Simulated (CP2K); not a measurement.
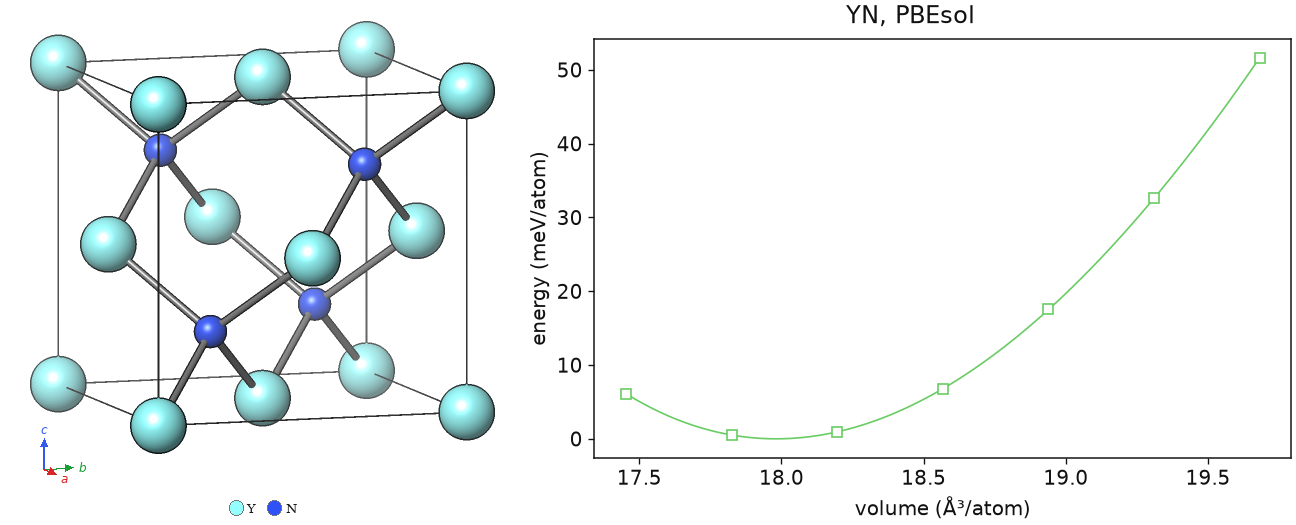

Plotted: energy against volume for YN, space group F-43m (No. 216). The conventional cell is drawn beside the plot.

Starting cell:
```xyz
2
Lattice="3.7448 0.0000 0.0000 1.8724 3.2431 0.0000 1.8724 1.0810 3.0576" Properties=species:S:1:pos:R:3 pbc="T T T"
Y     0.0000    0.0000    0.0000
N     1.8724    1.0810    0.7644
```

Computed with CP2K 2026.2: DFT in Gaussian orbitals with a plane-wave density, no spin polarisation; energies at scaled volumes of the given cell, shape and fractions fixed, counted from the fit's minimum, third-order Birch-Murnaghan fit. Level: PBEsol.

- k mesh: 9×9×9
- occupations: Fermi–Dirac
- smearing width: 0.05 eV
- potentials: GTH PBE with UZH TZVP basis
- density cutoff: 6123 eV
- program settings: ngrids 5, basis sets Y TZVP-MOLOPT-PBE-GTH-q11, basis sets N TZVP-MOLOPT-PBE-GTH-q5, cutoff ry 450 Ry, rel cutoff ry 60 Ry

From this curve and the settings, what does the calculation give for the pressure at the same points?

The pressure falls from 3.75 GPa at volume 17.45 Å³/atom to −9.00 GPa at 19.68 Å³/atom, and changes sign near 17.99 Å³/atom.

```csv
volume (Å³/atom),pressure (GPa)
17.45,3.75
17.82,1.07
18.20,-1.37
18.57,-3.57
18.94,-5.57
19.31,-7.37
19.68,-9.00
```

The PBEsol equation of state behind this (2 atoms in its input) needed 5.7 min on 2 threads of Arm Neoverse V1. The host was shared with other jobs.
